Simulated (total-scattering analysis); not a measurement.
# Heat capacity and thermal expansion of Cu₃Au-type Cu₃Pd

500 atoms of Cu₃Au-type Cu₃Pd were heated step by step at zero pressure. The method: classical molecular dynamics, EAM universal-3 functions (Foiles, Baskes and Daw, Phys. Rev. B 33, 7983 (1986)). Each point is an average over 5.2 ps; the energy holds the mean potential energy and 3/2 kT of motion.

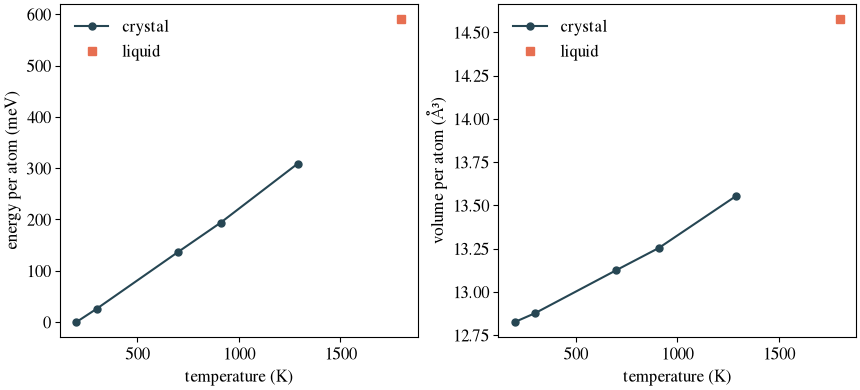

In the crystal the energy rises in a nearly straight line. Up to 700 K its slope is 3.18 k per atom (k is Boltzmann's constant). Classical mechanics gives 3 k for atoms on harmonic springs, half in motion and half in the springs: the rule of Dulong and Petit. The small difference comes from forces that aren't quite harmonic. Quantum effects, which this run leaves out, would lower it at low temperature. The volume per atom grows with it. A straight line up to 700 K means a linear expansion coefficient of 16 × 10⁻⁶ per K (a third of the relative slope of the volume). That is this potential's value, not a measured one. The crystal still holds at 1290 K, and the run at 1800 K is liquid. The melting point can't be read off from that: a small perfect crystal without a surface overheats, so it may even lie below 1290 K. Against the crystal's line, carried on to 1800 K, the liquid lies about 127 meV per atom higher and takes 4 % more room.

Unless a measurement is named, the values are calculated.

The run (LAMMPS, dynamics of 29069 steps in all, Cu3Pd, 500 atoms) took 20 s on 1 thread of Arm Neoverse V1, shared host.
